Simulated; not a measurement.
# Run report: SrMnPF, single-point calculation (part 1 of 2)

- system: SrMnPF (16 atoms in the cell)
- method: DFT PBE+U, scalar-relativistic, plane waves, PAW, Ueff = 5 eV on Mn d, spin-polarised

The structure derives from an entry of the Crystallography Open Database. It belongs to a series of runs on one base structure; here: all 4 sites taken by Sr. Figures and captions count atoms from 1; the log counts them from 0 in places.

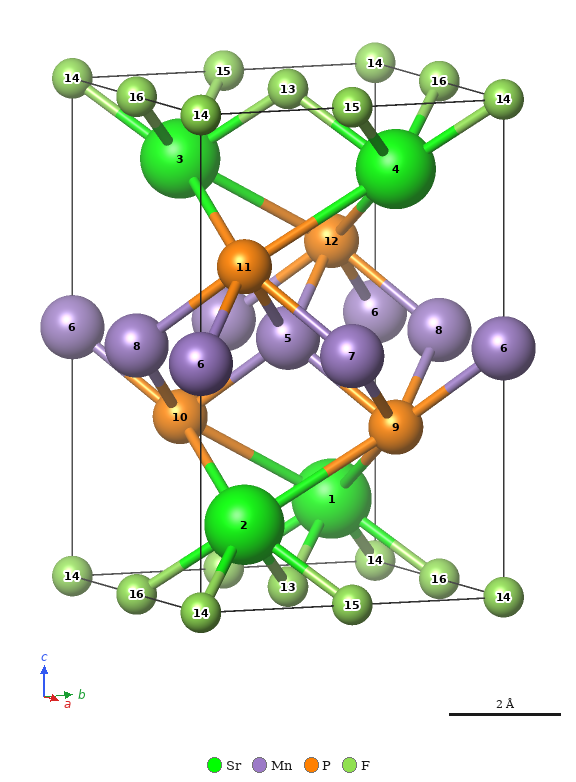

*The structure (ball-and-stick view of the cell of the calculation, seen slightly off an axis; atoms are numbered from 1 in the order of the input). An atom can appear more than once, as a periodic image.*

**Input**
```yaml
crystal:
  lattice:
    - [-4.2144607496, -4.2144607496, 0.0]
    - [4.2144607496, -4.2144607496, 0.0]
    - [0.0, 0.0, 9.0871572349]
  atoms:
    - { symbol: Sr, position: [0.25, 0.75, 0.1505324524] }
    - { symbol: Sr, position: [0.75, 0.25, 0.1505324524] }
    - { symbol: Sr, position: [0.25, 0.25, 0.8494675476] }
    - { symbol: Sr, position: [0.75, 0.75, 0.8494675476] }
    - { symbol: Mn, position: [0.5, 0.5, 0.5], spin: 4.89 }
    - { symbol: Mn, position: [0.0, 0.0, 0.5], spin: 4.89 }
    - { symbol: Mn, position: [0.0, 0.5, 0.5], spin: 4.89 }
    - { symbol: Mn, position: [0.5, 0.0, 0.5], spin: 4.89 }
    - { symbol: P, position: [0.75, 0.75, 0.3309843825] }
    - { symbol: P, position: [0.25, 0.25, 0.3309843825] }
    - { symbol: P, position: [0.75, 0.25, 0.6690156175] }
    - { symbol: P, position: [0.25, 0.75, 0.6690156175] }
    - { symbol: F, position: [0.5, 0.5, 0.0] }
    - { symbol: F, position: [1.0, 0.0, 0.0] }
    - { symbol: F, position: [0.0, 0.5, 0.0] }
    - { symbol: F, position: [0.5, 0.0, 0.0] }
basis:
  ecutwfc: 420
kpoints:
  mp_grid: { grid: [4, 4, 4] }
hamiltonian:
  xc: pbe
  hubbard: { sites: [{ species: Mn, l: d, u_eff: 5.0 }] }
scf:
  occupations: { method: gaussian, width: 0.05 }
  lower_state_search: "off"
output:
  forces: true
  stress: true
  eigenvalues: true
  populations: true
magnetization:
  spin_polarized: true
```

Run as:
```bash
dft run input.yaml --threads 8 --pin off --max-ram 14336MiB --backend cpu --events-out ev --progress --plain --runs-dir out
```

**Log**
```
Sr: projections on atomic orbitals take those of the free atom [Ar 3d10] 4s2 4p6 5s2, of charge +0.00 (hamiltonian.pseudopotentials.projection_atoms); the dataset's partial waves leave at most 2.8e-6 of an orbital's norm unspanned inside its sphere
Mn: projections on atomic orbitals take those of the free atom [Ne] 3s2 3p6 3d5 4s2, of charge +0.00 (hamiltonian.pseudopotentials.projection_atoms); the dataset's partial waves leave at most 9.0e-7 of an orbital's norm unspanned inside its sphere
P: projections on atomic orbitals take those of the free atom [Ne] 3s2 3p3, of charge +0.00 (hamiltonian.pseudopotentials.projection_atoms); the dataset's partial waves leave at most 1.0e-7 of an orbital's norm unspanned inside its sphere
F: projections on atomic orbitals take those of the free atom [He] 2s2 2p5, of charge +0.00 (hamiltonian.pseudopotentials.projection_atoms); the dataset's partial waves leave at most 1.6e-8 of an orbital's norm unspanned inside its sphere
Engine: dft, aarch64-unknown-linux-gnu
Pseudopotentials: kind: paw
Pseudopotential: Sr, paw, valence charge 10, recommended cutoff 420 eV (normal), Sr.paw
Pseudopotential: Mn, paw, valence charge 15, recommended cutoff 420 eV (normal), Mn.paw
Pseudopotential: P, paw, valence charge 5, recommended cutoff 420 eV (normal), P.paw
Pseudopotential: F, paw, valence charge 7, recommended cutoff 420 eV (normal), F.paw
Functional definition: PBE
  parameter kappa = 0.804
  parameter beta = 0.06672455060314922
  exchange = pbe_x(kappa = kappa, mu = beta*pi^2/3)
  correlation = pbe_c(beta = beta)
Crystal: 16 atoms, lattice volume = 322.806 Å³
Basis set: ecut = 420 eV, 6255 PW (Γ), exchange–correlation on 80×80×128 points (8 copies of the dense FFT grid, shifted against one another)
Bands: 101, of which v1, the nominal top of the filled ones, is band 74 counted from 1 (73 counted from 0)
Symmetry: 32 space group operations
Space group: P4/nmm (ITA 129), of the structure as read, at distance tolerance 6.9e-5 Å
Magnetic group: BNS 129.411 (UNI 1071), of the structure as read, at distance tolerance 6.9e-5 Å
k-points: 18 of 64
Non-local potential: Sr, projectors of the file, l = 0: 3, l = 1: 2, l = 2: 2
Non-local potential: Mn, projectors of the file, l = 0: 3, l = 1: 2, l = 2: 3, l = 3: 1
Non-local potential: P, projectors of the file, l = 0: 2, l = 1: 2, l = 2: 2
Non-local potential: F, projectors of the file, l = 0: 2, l = 1: 2, l = 2: 1
PAW form: soft (Blöchl's): semilocal exchange-correlation on the pseudo side does not see the compensation charge
PAW one-centre angular grid: Sr, 110 points (default); XC on 64 Gauss nodes
PAW one-centre angular grid: Mn, 590 points (default); XC on 64 Gauss nodes
PAW one-centre angular grid: P, 110 points (default); XC on 64 Gauss nodes
PAW one-centre angular grid: F, 110 points (default); XC on 64 Gauss nodes
Initial density: superposition of atomic densities (chi_scale 0.1, normalization cell, long waves kept whole (reshape's long-wave potential 3.31 eV rms))
Starting moments: Σ|m| = 19.56 μB on 4 of 16 sites
Initial wavefunctions: pseudopotential atomic-orbital guess
Functional: x = pbe(κ = 0.804, μ = 0.2195149727645171), c = pbe(β = 0.06672455060314922)
SCF iter   1: F=—  HF=-36372.866032 eV  |F-HF|=—  |Δ(HF+E_count)|=         —  Δρ=4.71e-1 (↑2.63e-1 ↓4.71e-1)  dr2=4.42e3  dr2_m=8.72e1  M=2.167 μB ∫|m|=2.455 μB  β_m=0.30  ethr=3.10e-3  ⟨swp⟩=12.7  Hψ=21678  notcnv=0  defer=38
preconditioner: auto → Kerker (q_TF=auto, 2.396 Å⁻¹)  [metal: Δε(μ)=0.024 eV  Ē_g=13.602 eV  σ=0.050 eV  W_gap=0.27  n_scr=74 (ndim 8)  ℏωp=21.5 eV  f_vac=0.000  D(μ)=8.94/eV (n_scr^D=58)]
spin=Collinear: Kerker preconditioning applied to the charge; magnetization (m = ρ↑ − ρ↓) channel mixes plain (no charge-response kernel on spin).
SCF iter   2: F=—  HF=-36082.198340 eV  |F-HF|=—  |Δ(HF+E_count)|=    2.91e2  Δρ=1.36e-1 (↑1.36e-1 ↓9.24e-2)  dr2=1.30e2  dr2_m=2.72e0  M=19.163 μB ∫|m|=19.243 μB  β_m=0.30  ethr=3.10e-3  ⟨swp⟩=6.8  Hψ=17852  notcnv=1  defer=565
SCF iter   3: F=—  HF=-36058.909742 eV  |F-HF|=—  |Δ(HF+E_count)|=    2.33e1  Δρ=4.59e-2 (↑4.59e-2 ↓3.79e-2)  dr2=8.40e1  dr2_m=1.51e-1  M=18.766 μB ∫|m|=18.856 μB  β_m=0.30  ethr=3.10e-3  ⟨swp⟩=6.4  Hψ=10522  notcnv=0  defer=486
SCF iter   4: F=—  HF=-36055.879026 eV  |F-HF|=—  |Δ(HF+E_count)|=    3.03e0  Δρ=1.34e-1 (↑8.56e-2 ↓1.34e-1)  dr2=4.15e2  dr2_m=3.21e0  M=13.757 μB ∫|m|=13.934 μB  β_m=0.30  ethr=3.10e-3  ⟨swp⟩=4.4  Hψ=9276  notcnv=0  defer=518
SCF iter   5: F=—  HF=-36046.139620 eV  |F-HF|=—  |Δ(HF+E_count)|=    9.74e0  Δρ=4.02e-2 (↑4.02e-2 ↓2.53e-2)  dr2=3.54e1  dr2_m=2.89e-1  M=17.242 μB ∫|m|=17.561 μB  β_m=0.30  ethr=3.10e-3  ⟨swp⟩=4.0  Hψ=7035  notcnv=0  defer=528
SCF iter   6: F=—  HF=-36118.589278 eV  |F-HF|=—  |Δ(HF+E_count)|=    7.24e1  Δρ=4.09e-1 (↑2.19e-1 ↓4.09e-1)  dr2=2.99e3  dr2_m=5.98e1  M=1.959 μB ∫|m|=3.874 μB  β_m=0.30  ethr=3.10e-3  ⟨swp⟩=5.8  Hψ=8619  notcnv=0  defer=439
SCF iter   7: F=—  HF=-36041.733873 eV  |F-HF|=—  |Δ(HF+E_count)|=    7.69e1  Δρ=4.41e-2 (↑4.41e-2 ↓4.19e-2)  dr2=6.25e1  dr2_m=1.51e-1  M=13.884 μB ∫|m|=15.195 μB  β_m=0.30  ethr=3.10e-3  ⟨swp⟩=4.2  Hψ=8215  notcnv=0  defer=606
SCF iter   8: F=—  HF=-36038.405502 eV  |F-HF|=—  |Δ(HF+E_count)|=    3.33e0  Δρ=3.72e-2 (↑2.61e-2 ↓3.72e-2)  dr2=1.19e1  dr2_m=1.56e0  M=18.811 μB ∫|m|=18.913 μB  β_m=0.30  ethr=3.10e-3  ⟨swp⟩=5.2  Hψ=8191  notcnv=0  defer=502
Mixer restart at iter 8: flushing history
spin-set hold released at iteration 8 (the charge has settled, or the pull on large starting moments outlasts its swing): the magnetisation degrees of freedom join the quasi-Newton model from the next iteration; the mixer history was flushed
SCF iter   9: F=—  HF=-36040.336588 eV  |F-HF|=—  |Δ(HF+E_count)|=    1.93e0  Δρ=3.20e-2 (↑2.16e-2 ↓3.20e-2)  dr2=9.38e0  dr2_m=1.31e0  M=19.504 μB ∫|m|=19.580 μB  β_m=0.52  ethr=3.10e-3  ⟨swp⟩=3.1  Hψ=4876  notcnv=0  defer=483
SCF iter  10: F=—  HF=-36041.990814 eV  |F-HF|=—  |Δ(HF+E_count)|=    1.65e0  Δρ=9.03e-3 (↑9.03e-3 ↓7.50e-3)  dr2=4.44e0  dr2_m=1.43e-2  M=20.000 μB ∫|m|=20.187 μB  β_m=0.60  ethr=3.10e-3  ⟨swp⟩=4.7  Hψ=6077  notcnv=0  defer=484
SCF iter  11: F=—  HF=-36041.491633 eV  |F-HF|=—  |Δ(HF+E_count)|=   4.99e-1  Δρ=7.22e-3 (↑4.37e-3 ↓7.22e-3)  dr2=2.89e0  dr2_m=3.92e-2  M=20.000 μB ∫|m|=20.232 μB  β_m=0.80  ethr=3.00e-3  ⟨swp⟩=4.1  Hψ=5415  notcnv=0  defer=464
SCF iter  12: F=—  HF=-36041.291993 eV  |F-HF|=—  |Δ(HF+E_count)|=   2.00e-1  Δρ=6.15e-3 (↑5.98e-3 ↓6.15e-3)  dr2=1.97e0  dr2_m=1.19e-3  M=20.000 μB ∫|m|=20.218 μB  β_m=0.77  ethr=1.95e-3  ⟨swp⟩=3.7  Hψ=4291  notcnv=0  defer=468
SCF iter  13: F=—  HF=-36040.795698 eV  |F-HF|=—  |Δ(HF+E_count)|=   4.96e-1  Δρ=2.38e-3 (↑1.62e-3 ↓2.38e-3)  dr2=8.19e-2  dr2_m=2.19e-3  M=20.000 μB ∫|m|=20.254 μB  β_m=0.85  ethr=1.33e-3  ⟨swp⟩=6.8  Hψ=7539  notcnv=0  defer=472
SCF iter  14: F=—  HF=-36040.802705 eV  |F-HF|=—  |Δ(HF+E_count)|=   7.01e-3  Δρ=2.09e-3 (↑2.09e-3 ↓1.38e-3)  dr2=2.40e-2  dr2_m=6.44e-4  M=20.000 μB ∫|m|=20.253 μB  β_m=0.77  ethr=5.54e-5  ⟨swp⟩=5.9  Hψ=8850  notcnv=0  defer=469
SCF iter  15: F=—  HF=-36040.800151 eV  |F-HF|=—  |Δ(HF+E_count)|=   2.55e-3  Δρ=3.36e-4 (↑3.36e-4 ↓3.17e-4)  dr2=1.34e-3  dr2_m=4.82e-5  M=20.000 μB ∫|m|=20.251 μB  β_m=0.89  ethr=1.62e-5  ⟨swp⟩=3.5  Hψ=6793  notcnv=0  defer=457
SCF iter  16: F=—  HF=-36040.801027 eV  |F-HF|=—  |Δ(HF+E_count)|=   8.76e-4  Δρ=1.21e-4 (↑1.21e-4 ↓9.57e-5)  dr2=2.42e-4  dr2_m=4.41e-6  M=20.000 μB ∫|m|=20.251 μB  β_m=0.94  ethr=9.06e-7  ⟨swp⟩=2.7  Hψ=5071  notcnv=0  defer=455
SCF iter  17: F=—  HF=-36040.801160 eV  |F-HF|=—  |Δ(HF+E_count)|=   1.33e-4  Δρ=3.72e-5 (↑3.36e-5 ↓3.72e-5)  dr2=3.23e-5  dr2_m=2.03e-7  M=20.000 μB ∫|m|=20.250 μB  β_m=0.97  ethr=1.64e-7  ⟨swp⟩=2.1  Hψ=4226  notcnv=0  defer=454
SCF iter  18: F=—  HF=-36040.801143 eV  |F-HF|=—  |Δ(HF+E_count)|=   1.67e-5  Δρ=2.33e-5 (↑2.33e-5 ↓1.05e-5)  dr2=3.87e-6  dr2_m=2.33e-7  M=20.000 μB ∫|m|=20.250 μB  β_m=0.99  ethr=2.18e-8  ⟨swp⟩=2.9  Hψ=5972  notcnv=0  defer=454
SCF iter  19: F=—  HF=-36040.801143 eV  |F-HF|=—  |Δ(HF+E_count)|=   1.28e-7  Δρ=4.22e-6 (↑4.22e-6 ↓4.02e-6)  dr2=1.66e-7  dr2_m=1.10e-9  M=20.000 μB ∫|m|=20.250 μB  β_m=0.97  ethr=2.61e-9  ⟨swp⟩=2.5  Hψ=4898  notcnv=0  defer=454
SCF iter  20: F=-36040.801143 eV  HF=-36040.801143 eV  |F-HF|=3.31e-9  |Δ(HF+E_count)|=   1.30e-8  Δρ=1.29e-6 (↑1.29e-6 ↓8.11e-7)  dr2=1.59e-8  dr2_m=5.65e-10  M=20.000 μB ∫|m|=20.250 μB  ethr=6.76e-11  ⟨swp⟩=20.4  Hψ=26751  notcnv=0
SCF 1 converged in 20 iterations: F = -36040.801143 eV  dr2 = 1.59e-8
  greatest PAW one-centre occupation: 1.003 electrons in one spin orbital (limit 2), on the Mn atom at site 7 (counted from 0), in its partial waves of l = 1
```

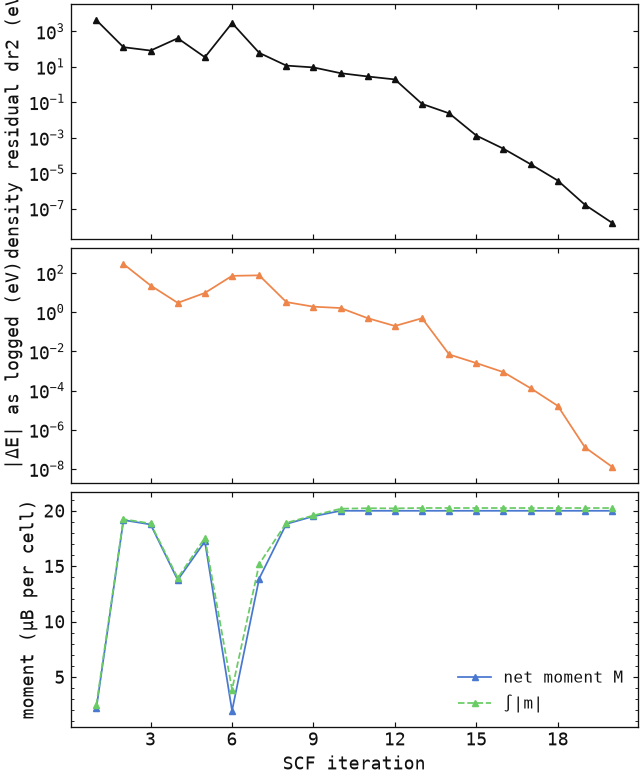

*Convergence of the self-consistent field: density residual dr2, size of the energy change and magnetic moment against the SCF iteration.*

The residual falls unevenly and jumps up by a factor of two or more 2 times on the way down. The net moment goes from 2.2 to 20.0 μB per cell.

```
SCF converged after 20 iterations
Magnetization: 20.0000 μB (84.0000 up, 64.0000 down)
Absolute magnetization: 20.2505 μB (∫|ρ↑−ρ↓|, with the PAW one-centre terms)
Spin contamination: 0.0956 ħ² per cell (⟨S²⟩ above its minimum at these occupations)
Per-site moments (μB) at R_I (Å): [(0.008489652048897945, 1.0363198074987467), (0.008489652048897987, 1.0363198074987467), (0.008489652048898183, 1.036319807498747), (0.008489652048897952, 1.0363198074987467), (4.443313286753754, 1.0756146983496098), (4.443313286753757, 1.07561469834961), (4.443313286753757, 1.07561469834961), (4.443313286753757, 1.07561469834961), (0.027645972938294648, 1.0756146983496098), (0.02764597293829472, 1.07561469834961), (0.027645972938294554, 1.0756146983496098), (0.027645972938294565, 1.0756146983496098), (0.004850222187324199, 1.0363198074987467), (0.004850222187323776, 1.036319807498747), (0.004850222187323761, 1.036319807498747), (0.004850222187323761, 1.036319807498747)]
Free energy (F): -36040.801143 eV
Harris-Foulkes:  -36040.801143 eV  (|F-HF|=3.31e-9)
Internal energy: -36040.801143 eV  (E = F + TS)
E sigma→0 (E₀):  -36040.801143 eV
Fermi energy:    8.901775 eV
--- Per-component energies (eV) ---
  E_band       = -1840.726719
  E_kinetic    = 3269.591823
  E_local      = -16494.390490  (includes V_loc(G=0)·N_el)
  E_nonlocal   = 2240.938556
  E_hartree    = 6369.019277
  E_xc         = -1704.568762
  E_vxc        = -1870.275111  (∫ρ·V_xc dr)
  E_hubbard    = 2.930692  (on-site DFT+U / exact-exchange correction)
  E_vhub       = -46.562968  (the Hubbard potential's part of the band-sum identity)
  E_paw        = -19077.763216  (= ΣΔE_a)
  E_vpaw       = -1678.064052  (= ΣTr[D̂ρ^β])
  E_aug_tail   = 0.008207  (compensation charges beyond the density's cutoff)
  E_ewald      = -10646.567231
  E_smearing   = -0.000000  (= −TS)
  E_closure    = -0.000000  (closes the sum)
  Σ components = -36040.801143   (vs F -36040.801143, Δ=0.00e0)
```

Timing: the PBE+U single point behind this (16 atoms in its input) took 21 s on 8 threads of Arm Neoverse V2, with a peak memory of 2.3 GiB. The host was shared, and the program was a development build.
